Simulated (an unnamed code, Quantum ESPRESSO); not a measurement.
# Mode couplings of MnPd (P4/mmm) in a second program, part 2 of 4

Each step names its level of theory.

So far. Step 2 (Tight relaxation): The largest force is now zero by symmetry and the largest stress component 0.0025 GPa. Step 3 (Ground state with pw.x): With these potentials, mesh and smearing the cell is at 0.51 GPa. The relaxed cell has a = 2.889, c = 3.441 Å (conventional setting).

## Step 4: Phonons and couplings with ph.x: Fermi–Dirac smearing of 0.1 eV

Level of this step: DFT PBEsol, scalar-relativistic, plane waves, GBRV ultrasoft pseudopotentials (Quantum ESPRESSO).

ph.x gives each mode's frequency and linewidth; λ of a mode follows from Gaussian double-delta sums over the k mesh, here at four widths.

Contents of ph.in:

```
phonons and couplings
&INPUTPH
  prefix          = 'x'
  outdir          = './tmp'
  tr2_ph          = 1.0d-15
  fildyn          = 'x.dyn'
  fildvscf        = 'dvscf'
  ldisp           = .true.
  nq1             = 2
  nq2             = 2
  nq3             = 2
  electron_phonon = 'simple'
  el_ph_ngauss    = 0
  el_ph_sigma     = 0.00734986
  el_ph_nsigma    = 4
  alpha_mix(1)    = 0.5
  amass(1)        = 54.938
  amass(2)        = 106.42
/
```

Run with:

```bash
$ OMP_NUM_THREADS=1 mpirun -n 4 ph.x -nk 4 -in ph.in > ph.x.log
```

Log:

```text
[banner, memory and clock lines left out]
Program PHONON v.7.5

     ./tmp/x.save/

     IMPORTANT: XC functional enforced from input :
     Exchange-correlation= PBESOL
                           (   1   4  10   8   0   0   0)
     Any further DFT definition will be discarded
     Please, verify this is what you really want

     G-vector sticks info

     Check: negative core charge=   -0.000023

     negative rho (up, down):  3.915E-02 3.863E-02
     Reading collected, re-writing distributed wavefunctions in ./tmp/

     Dynamical matrices for ( 2, 2, 2)  uniform grid of q-points
     (   6 q-points):
       N         xq(1)         xq(2)         xq(3)
       1   0.000000000   0.000000000   0.000000000
       2   0.000000000   0.000000000  -0.419896705
       3   0.000000000  -0.500000000   0.000000000
       4   0.000000000  -0.500000000  -0.419896705
       5  -0.500000000  -0.500000000   0.000000000
       6  -0.500000000  -0.500000000  -0.419896705

     Number and degeneracy of irreps per q-point
       N         xq(1)         xq(2)         xq(3)   N irreps
       1   0.000000000   0.000000000   0.000000000       4
        1   1   2   2
       2   0.000000000   0.000000000  -0.419896705       4
        1   2   1   2
       3   0.000000000  -0.500000000   0.000000000       6
     No degeneracy
       4   0.000000000  -0.500000000  -0.419896705       6
     No degeneracy
       5  -0.500000000  -0.500000000   0.000000000       4
        1   1   2   2
       6  -0.500000000  -0.500000000  -0.419896705       4
        1   2   1   2

     Saving dvscf to file. Distribute only q points, not irreducible representations.

     Calculation of q =    0.0000000   0.0000000   0.0000000

     phonons and couplings

     bravais-lattice index     =            6
     lattice parameter (alat)  =       5.4601  a.u.
     unit-cell volume          =     193.8376 (a.u.)^3
     number of atoms/cell      =            2
     number of atomic types    =            2
     kinetic-energy cut-off    =      52.0000  Ry
     charge density cut-off    =     416.0000  Ry
     convergence threshold     =      1.0E-15
     beta                      =       0.5000
     number of iterations used =            4
     Exchange-correlation= PBESOL
                           (   1   4  10   8   0   0   0)

     celldm(1)=    5.46014  celldm(2)=    0.00000  celldm(3)=    1.19077
     celldm(4)=    0.00000  celldm(5)=    0.00000  celldm(6)=    0.00000

     crystal axes: (cart. coord. in units of alat)
               a(1) = (  1.0000  0.0000  0.0000 )
               a(2) = (  0.0000  1.0000  0.0000 )
               a(3) = (  0.0000  0.0000  1.1908 )

     reciprocal axes: (cart. coord. in units 2 pi/alat)
               b(1) = (  1.0000  0.0000  0.0000 )
               b(2) = (  0.0000  1.0000  0.0000 )
               b(3) = (  0.0000  0.0000  0.8398 )

     Atoms inside the unit cell:

     Cartesian axes

     site n.  atom      mass           positions (alat units)
        1  Mn     54.9380   tau(    1) = (    0.00000    0.00000    0.00000  )
        2  Pd    106.4200   tau(    2) = (    0.50000    0.50000    0.59538  )

     Computing dynamical matrix for
                    q = (   0.0000000   0.0000000   0.0000000 )

     17 Sym.Ops. (with q -> -q+G )

     G cutoff =  314.1525  (  27759 G-vectors)     FFT grid: ( 36, 36, 45)
     G cutoff =  157.0763  (   9837 G-vectors)  smooth grid: ( 25, 25, 30)

     number of k points=   120  Fermi-Dirac smearing, width (Ry)=  0.0073

     PseudoPot. # 1 for Mn read from file:
     ./pseudo/Mn.upf
     Pseudo is Ultrasoft + core correction, Zval = 15.0
     Using radial grid of  859 points,  6 beta functions with:
                l(1) =   0
                l(2) =   0
                l(3) =   1
                l(4) =   1
                l(5) =   2
                l(6) =   2
     Q(r) pseudized with  8 coefficients,  rinner =    0.950   0.950   0.950
                                                       0.950   0.950

     PseudoPot. # 2 for Pd read from file:
     ./pseudo/Pd.upf
     Pseudo is Ultrasoft + core correction, Zval = 16.0
     Using radial grid of  887 points,  6 beta functions with:
                l(1) =   0
                l(2) =   0
                l(3) =   1
                l(4) =   1
                l(5) =   2
                l(6) =   2
     Q(r) pseudized with  8 coefficients,  rinner =    1.130   1.130   1.130
                                                       1.130   1.130

     Mode symmetry, D_4h(4/mmm) point group:

     Atomic displacements:
     There are    4 irreducible representations

     Representation     1      1 modes -  To be done

     Representation     2      1 modes -  To be done

     Representation     3      2 modes -  To be done

     Representation     4      2 modes -  To be done

     Alpha used in Ewald sum =   2.8000

     negative rho (up, down):  3.915E-02 3.863E-02

     Representation #   1 mode #   1

     Self-consistent Calculation

     Pert. #  1: Fermi energy shift (Ry) =     0.0000E+00     0.0000E+00

      thresh= 1.000E-02 alpha_mix =  0.500 |ddv_scf|^2 =  5.556E-05

     Pert. #  1: Fermi energy shift (Ry) =     0.0000E+00     0.0000E+00

      thresh= 7.454E-04 alpha_mix =  0.500 |ddv_scf|^2 =  1.508E-06

     Pert. #  1: Fermi energy shift (Ry) =     0.0000E+00     0.0000E+00

      thresh= 1.228E-04 alpha_mix =  0.500 |ddv_scf|^2 =  7.952E-08

     Pert. #  1: Fermi energy shift (Ry) =     0.0000E+00     0.0000E+00

      thresh= 2.820E-05 alpha_mix =  0.500 |ddv_scf|^2 =  1.653E-09

     Pert. #  1: Fermi energy shift (Ry) =     0.0000E+00     0.0000E+00

      thresh= 4.066E-06 alpha_mix =  0.500 |ddv_scf|^2 =  2.007E-11

     Pert. #  1: Fermi energy shift (Ry) =     0.0000E+00     0.0000E+00

      thresh= 4.480E-07 alpha_mix =  0.500 |ddv_scf|^2 =  7.204E-13

     Pert. #  1: Fermi energy shift (Ry) =     0.0000E+00     0.0000E+00

      thresh= 8.488E-08 alpha_mix =  0.500 |ddv_scf|^2 =  5.384E-14

     Pert. #  1: Fermi energy shift (Ry) =     0.0000E+00     0.0000E+00

      thresh= 2.320E-08 alpha_mix =  0.500 |ddv_scf|^2 =  1.042E-15

     Pert. #  1: Fermi energy shift (Ry) =     0.0000E+00     0.0000E+00

      thresh= 3.228E-09 alpha_mix =  0.500 |ddv_scf|^2 =  4.103E-17

     End of self-consistent calculation

     Convergence has been achieved

     Representation #   2 mode #   2

     Self-consistent Calculation

     Pert. #  1: Fermi energy shift (Ry) =     0.0000E+00     0.0000E+00

      thresh= 1.000E-02 alpha_mix =  0.500 |ddv_scf|^2 =  5.111E-05

     Pert. #  1: Fermi energy shift (Ry) =     0.0000E+00     0.0000E+00

[...]
Q(r) pseudized with  8 coefficients,  rinner =    1.130   1.130   1.130
                                                       1.130   1.130

     atomic species   valence    mass     pseudopotential
     Mn               15.00    54.93800     Mn( 1.00)
     Pd               16.00   106.42000     Pd( 1.00)

     Starting magnetic structure
     atomic species   magnetization
     Mn              0.280
     Pd              0.026

     16 Sym. Ops., with inversion, found

   Cartesian axes

     site n.     atom                  positions (alat units)
         1        Mn     tau(   1) = (   0.0000000   0.0000000   0.0000000  )
         2        Pd     tau(   2) = (   0.5000000   0.5000000   0.5953845  )

     number of k points=   120  Fermi-Dirac smearing, width (Ry)=  0.0073

     Number of k-points >= 100: set verbosity='high' to print them.

     Dense  grid:    27759 G-vectors     FFT dimensions: (  36,  36,  45)

     Smooth grid:     9837 G-vectors     FFT dimensions: (  25,  25,  30)

     Check: negative core charge=   -0.000023

     The potential is recalculated from file :
     ./tmp/_ph0/x.q_6/x.save/charge-density

     negative rho (up, down):  3.915E-02 3.863E-02
     Starting wfcs are   25 atomic +    1 random wfcs

     Band Structure Calculation
     Davidson diagonalization with overlap

     ethr =  3.23E-11,  avg # of iterations = 16.4

     End of band structure calculation

     Number of k-points >= 100: set verbosity='high' to print the bands.

     the Fermi energy is    17.4863 ev

     Writing config to output data dir ./tmp/_ph0/x.q_6/x.save/ :
     XML data file

     phonons and couplings

     bravais-lattice index     =            6
     lattice parameter (alat)  =       5.4601  a.u.
     unit-cell volume          =     193.8376 (a.u.)^3
     number of atoms/cell      =            2
     number of atomic types    =            2
     kinetic-energy cut-off    =      52.0000  Ry
     charge density cut-off    =     416.0000  Ry
     convergence threshold     =      1.0E-15
     beta                      =       0.5000
     number of iterations used =            4
     Exchange-correlation= PBESOL
                           (   1   4  10   8   0   0   0)

     celldm(1)=    5.46014  celldm(2)=    0.00000  celldm(3)=    1.19077
     celldm(4)=    0.00000  celldm(5)=    0.00000  celldm(6)=    0.00000

     crystal axes: (cart. coord. in units of alat)
               a(1) = (  1.0000  0.0000  0.0000 )
               a(2) = (  0.0000  1.0000  0.0000 )
               a(3) = (  0.0000  0.0000  1.1908 )

     reciprocal axes: (cart. coord. in units 2 pi/alat)
               b(1) = (  1.0000  0.0000  0.0000 )
               b(2) = (  0.0000  1.0000  0.0000 )
               b(3) = (  0.0000  0.0000  0.8398 )

     Atoms inside the unit cell:

     Cartesian axes

     site n.  atom      mass           positions (alat units)
        1  Mn     54.9380   tau(    1) = (    0.00000    0.00000    0.00000  )
        2  Pd    106.4200   tau(    2) = (    0.50000    0.50000    0.59538  )

     Computing dynamical matrix for
                    q = (  -0.5000000  -0.5000000  -0.4198967 )

     17 Sym.Ops. (with q -> -q+G )

     G cutoff =  314.1525  (  27759 G-vectors)     FFT grid: ( 36, 36, 45)
     G cutoff =  157.0763  (   9837 G-vectors)  smooth grid: ( 25, 25, 30)

     number of k points=   240  Fermi-Dirac smearing, width (Ry)=  0.0073

     PseudoPot. # 1 for Mn read from file:
     ./pseudo/Mn.upf
     Pseudo is Ultrasoft + core correction, Zval = 15.0
     Using radial grid of  859 points,  6 beta functions with:
[...]
l(5) =   2
                l(6) =   2
     Q(r) pseudized with  8 coefficients,  rinner =    0.950   0.950   0.950
                                                       0.950   0.950

     PseudoPot. # 2 for Pd read from file:
     ./pseudo/Pd.upf
     Pseudo is Ultrasoft + core correction, Zval = 16.0
     Using radial grid of  887 points,  6 beta functions with:
                l(1) =   0
                l(2) =   0
                l(3) =   1
                l(4) =   1
                l(5) =   2
                l(6) =   2
     Q(r) pseudized with  8 coefficients,  rinner =    1.130   1.130   1.130
                                                       1.130   1.130

     Mode symmetry, D_4h(4/mmm) point group:

     Atomic displacements:
     There are    4 irreducible representations

     Representation     1      1 modes -  To be done

     Representation     2      2 modes -  To be done

     Representation     3      1 modes -  To be done

     Representation     4      2 modes -  To be done

     Alpha used in Ewald sum =   2.8000

     negative rho (up, down):  3.915E-02 3.863E-02

     Representation #   1 mode #   1

     Self-consistent Calculation

[...]
End of self-consistent calculation

     Convergence has been achieved

     Representation #   2 modes #   2   3

     Self-consistent Calculation

[...]
End of self-consistent calculation

     Convergence has been achieved

     Representation #   3 mode #   4

     Self-consistent Calculation

[...]
End of self-consistent calculation

     Convergence has been achieved

     Representation #   4 modes #   5   6

     Self-consistent Calculation

      thresh= 1.000E-02 alpha_mix =  0.500 |ddv_scf|^2 =  1.880E-05

      thresh= 4.336E-04 alpha_mix =  0.500 |ddv_scf|^2 =  2.353E-07

      thresh= 4.851E-05 alpha_mix =  0.500 |ddv_scf|^2 =  1.573E-08

      thresh= 1.254E-05 alpha_mix =  0.500 |ddv_scf|^2 =  2.691E-10

      thresh= 1.640E-06 alpha_mix =  0.500 |ddv_scf|^2 =  3.184E-12

      thresh= 1.784E-07 alpha_mix =  0.500 |ddv_scf|^2 =  3.125E-13

      thresh= 5.590E-08 alpha_mix =  0.500 |ddv_scf|^2 =  2.393E-14

      thresh= 1.547E-08 alpha_mix =  0.500 |ddv_scf|^2 =  6.640E-16

     End of self-consistent calculation

     Convergence has been achieved

     Number of q in the star =    1
     List of q in the star:
          1  -0.500000000  -0.500000000  -0.419896705

     Diagonalizing the dynamical matrix

     q = (   -0.500000000  -0.500000000  -0.419896705 )

 **************************************************************************
     freq (    1) =       3.717725 [THz] =     124.009952 [cm-1]
     freq (    2) =       5.285355 [THz] =     176.300456 [cm-1]
     freq (    3) =       5.285355 [THz] =     176.300456 [cm-1]
     freq (    4) =       5.515415 [THz] =     183.974437 [cm-1]
     freq (    5) =       7.017704 [THz] =     234.085402 [cm-1]
     freq (    6) =       7.017704 [THz] =     234.085402 [cm-1]
 **************************************************************************

     Mode symmetry, D_4h(4/mmm) point group:

     freq (   1-   1) =        124.0  [cm-1]   --> B_2g X_3  M_3
     freq (   2-   3) =        176.3  [cm-1]   --> E_g  X_5  M_5
     freq (   4-   4) =        184.0  [cm-1]   --> A_2u X_4' M_4'
     freq (   5-   6) =        234.1  [cm-1]   --> E_u  X_5' M_5'

     Gaussian Broadening:   0.007 Ry, ngauss=   0
     DOS =  9.088566 states/spin/Ry/Unit Cell at Ef= 17.509504 eV
     double delta at Ef =191.411189
[...]
Gaussian Broadening:   0.015 Ry, ngauss=   0
     DOS =  8.405653 states/spin/Ry/Unit Cell at Ef= 17.494313 eV
     double delta at Ef =176.091307
[...]
Gaussian Broadening:   0.022 Ry, ngauss=   0
     DOS =  7.878161 states/spin/Ry/Unit Cell at Ef= 17.476093 eV
     double delta at Ef =169.096713
[...]
lambda(    5)=  0.0263   gamma=    9.74 GHz
     lambda(    6)=  0.0263   gamma=    9.74 GHz

     Gaussian Broadening:   0.029 Ry, ngauss=   0
     DOS =  7.850564 states/spin/Ry/Unit Cell at Ef= 17.458668 eV
     double delta at Ef =172.201960
     lambda(    1)=  0.1116   gamma=   11.57 GHz
     lambda(    2)=  0.0229   gamma=    4.80 GHz
     lambda(    3)=  0.0229   gamma=    4.80 GHz
     lambda(    4)=  0.0759   gamma=   17.32 GHz
     lambda(    5)=  0.0254   gamma=    9.37 GHz
     lambda(    6)=  0.0254   gamma=    9.37 GHz
```

This step gave:

| Property | Result |
| --- | --- |
| highest frequency, solved or plainly interpolated | 255.7 cm⁻¹ |
| omega log against width | 18.96, 9.997, 7.571, 6.927 meV, at widths 0.1 to 0.4 eV |

As ph.x prints them, no sum rule imposed; at the zone centre the sum is no linewidth. Double-delta sums:

| q1 | q2 | q3 | star | mode | omega (meV) | lambda_q, sigma 0.1 eV | lambda_q, sigma 0.2 eV | lambda_q, sigma 0.3 eV | lambda_q, sigma 0.4 eV | half width at sigma 0.2 (meV) |
| --- | --- | --- | --- | --- | --- | --- | --- | --- | --- | --- |
| 0 | 0 | 0 | 1 | 1 | 1.015 | 0 | 0 | 0 | 0 | 0 |
| 0 | 0 | 0 | 1 | 2 | 1.376 | 0 | 0 | 0 | 0 | 1.24e-4 |
| 0 | 0 | 0 | 1 | 3 | 1.376 | 0 | 0 | 0 | 0 | 1.24e-4 |
| 0 | 0 | 0 | 1 | 4 | 23.69 | 0.025 | 0.0363 | 0.0361 | 0.035 | 0.0395 |
| 0 | 0 | 0 | 1 | 5 | 23.69 | 0.025 | 0.0363 | 0.0361 | 0.035 | 0.0395 |
| 0 | 0 | 0 | 1 | 6 | 28.14 | 0.0031 | 0.0101 | 0.0119 | 0.0122 | 0.01559 |
| 0 | 0 | 0.5 | 1 | 1 | 13.37 | 0.117 | 0.0715 | 0.0539 | 0.0507 | 0.02481 |
| 0 | 0 | 0.5 | 1 | 2 | 13.37 | 0.117 | 0.0715 | 0.0539 | 0.0507 | 0.02481 |
| 0 | 0 | 0.5 | 1 | 3 | 16.38 | 0.0013 | 0.014 | 0.0202 | 0.0271 | 0.00732 |
| 0 | 0 | 0.5 | 1 | 4 | 20.54 | 0.0916 | 0.0598 | 0.0425 | 0.0344 | 0.04897 |
| 0 | 0 | 0.5 | 1 | 5 | 20.54 | 0.0916 | 0.0598 | 0.0425 | 0.0344 | 0.04897 |
| 0 | 0 | 0.5 | 1 | 6 | 29.1 | 0.0093 | 0.0184 | 0.0347 | 0.0465 | 0.03023 |
| 0 | 0.5 | 0 | 2 | 1 | 15.05 | 0.0841 | 0.0789 | 0.0605 | 0.0528 | 0.0347 |
| 0 | 0.5 | 0 | 2 | 2 | 16.2 | 0.1432 | 0.2061 | 0.173 | 0.1359 | 0.105 |
| 0 | 0.5 | 0 | 2 | 3 | 19.48 | 0.0608 | 0.0467 | 0.0375 | 0.0389 | 0.03441 |
| 0 | 0.5 | 0 | 2 | 4 | 22.44 | 0.0381 | 0.0431 | 0.0331 | 0.0255 | 0.0421 |
| 0 | 0.5 | 0 | 2 | 5 | 23.94 | 0.0809 | 0.0479 | 0.0352 | 0.0274 | 0.05331 |
| 0 | 0.5 | 0 | 2 | 6 | 30.64 | 0.3586 | 0.2778 | 0.1921 | 0.1323 | 0.5063 |
| 0 | 0.5 | 0.5 | 2 | 1 | 4.112 | 0.0535 | 1.009 | 1.676 | 1.855 | 0.03313 |
| 0 | 0.5 | 0.5 | 2 | 2 | 11.38 | 0.2158 | 0.0768 | 0.0463 | 0.0409 | 0.01931 |
| 0 | 0.5 | 0.5 | 2 | 3 | 14.45 | 4.00e-4 | 0.0137 | 0.03 | 0.043 | 0.005542 |
| 0 | 0.5 | 0.5 | 2 | 4 | 19.11 | 0.0085 | 0.0063 | 0.0139 | 0.0215 | 0.004508 |
| 0 | 0.5 | 0.5 | 2 | 5 | 29.12 | 0.1101 | 0.0388 | 0.028 | 0.0255 | 0.06381 |
| 0 | 0.5 | 0.5 | 2 | 6 | 31.7 | 1.00e-4 | 0.0022 | 0.0051 | 0.0075 | 0.004218 |
| 0.5 | 0.5 | 0 | 1 | 1 | 15.83 | 0.2034 | 0.2389 | 0.212 | 0.1713 | 0.1162 |
| 0.5 | 0.5 | 0 | 1 | 2 | 18.65 | 0.0211 | 0.0262 | 0.0195 | 0.0151 | 0.01766 |
| 0.5 | 0.5 | 0 | 1 | 3 | 18.65 | 0.0211 | 0.0262 | 0.0195 | 0.0151 | 0.01766 |
| 0.5 | 0.5 | 0 | 1 | 4 | 21.95 | 0.0124 | 0.0125 | 0.0113 | 0.016 | 0.01175 |
| 0.5 | 0.5 | 0 | 1 | 5 | 30.85 | 0.0108 | 0.0129 | 0.0143 | 0.0167 | 0.02382 |
| 0.5 | 0.5 | 0 | 1 | 6 | 30.85 | 0.0108 | 0.0129 | 0.0143 | 0.0167 | 0.02382 |
| 0.5 | 0.5 | 0.5 | 1 | 1 | 15.38 | 0.0039 | 0.0475 | 0.0887 | 0.1116 | 0.02179 |
| 0.5 | 0.5 | 0.5 | 1 | 2 | 21.86 | 0.0087 | 0.0204 | 0.0224 | 0.0229 | 0.0189 |
| 0.5 | 0.5 | 0.5 | 1 | 3 | 21.86 | 0.0087 | 0.0204 | 0.0224 | 0.0229 | 0.0189 |
| 0.5 | 0.5 | 0.5 | 1 | 4 | 22.81 | 0.2116 | 0.143 | 0.1025 | 0.0759 | 0.1444 |
| 0.5 | 0.5 | 0.5 | 1 | 5 | 29.02 | 0.0268 | 0.0274 | 0.0263 | 0.0254 | 0.04483 |
| 0.5 | 0.5 | 0.5 | 1 | 6 | 29.02 | 0.0268 | 0.0274 | 0.0263 | 0.0254 | 0.04483 |

Mean over the q mesh without its centre; few wavevectors enter, so none of the widths can be taken as converged. Table of coupling constant λ, lambda by Gaussian width:

| Gaussian width (eV) | coupling constant λ, lambda |
| --- | --- |
| 0.100 | 0.472 |
| 0.200 | 0.658 |
| 0.300 | 0.784 |
| 0.400 | 0.799 |

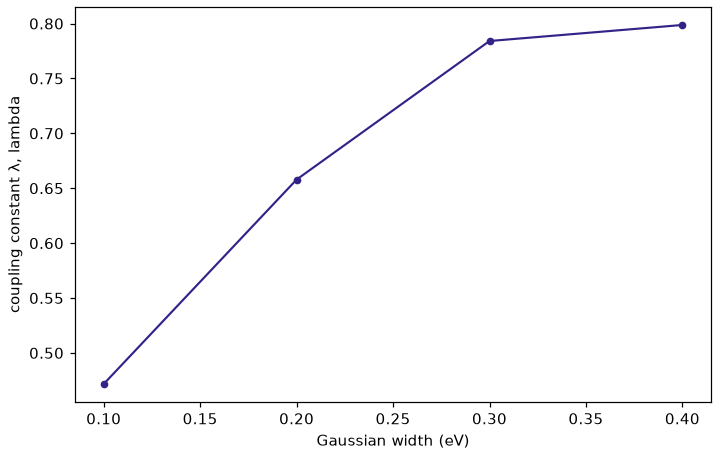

Coupling constant λ, lambda, plotted against Gaussian width.

λ runs from 0.472 at 0.1 eV to 0.799 at 0.4 eV.

(Continued in part 3 of 4.)

[Logs are printed without paths, hosts, clocks, repeated set-up lines and the standing remarks that a program may print on its own settings, such as how far it seeks lower states.]

[Hosts, paths, dates, database ids (printed as entryN), source tags and the programs' standing remarks are cut or masked in the printed files.]
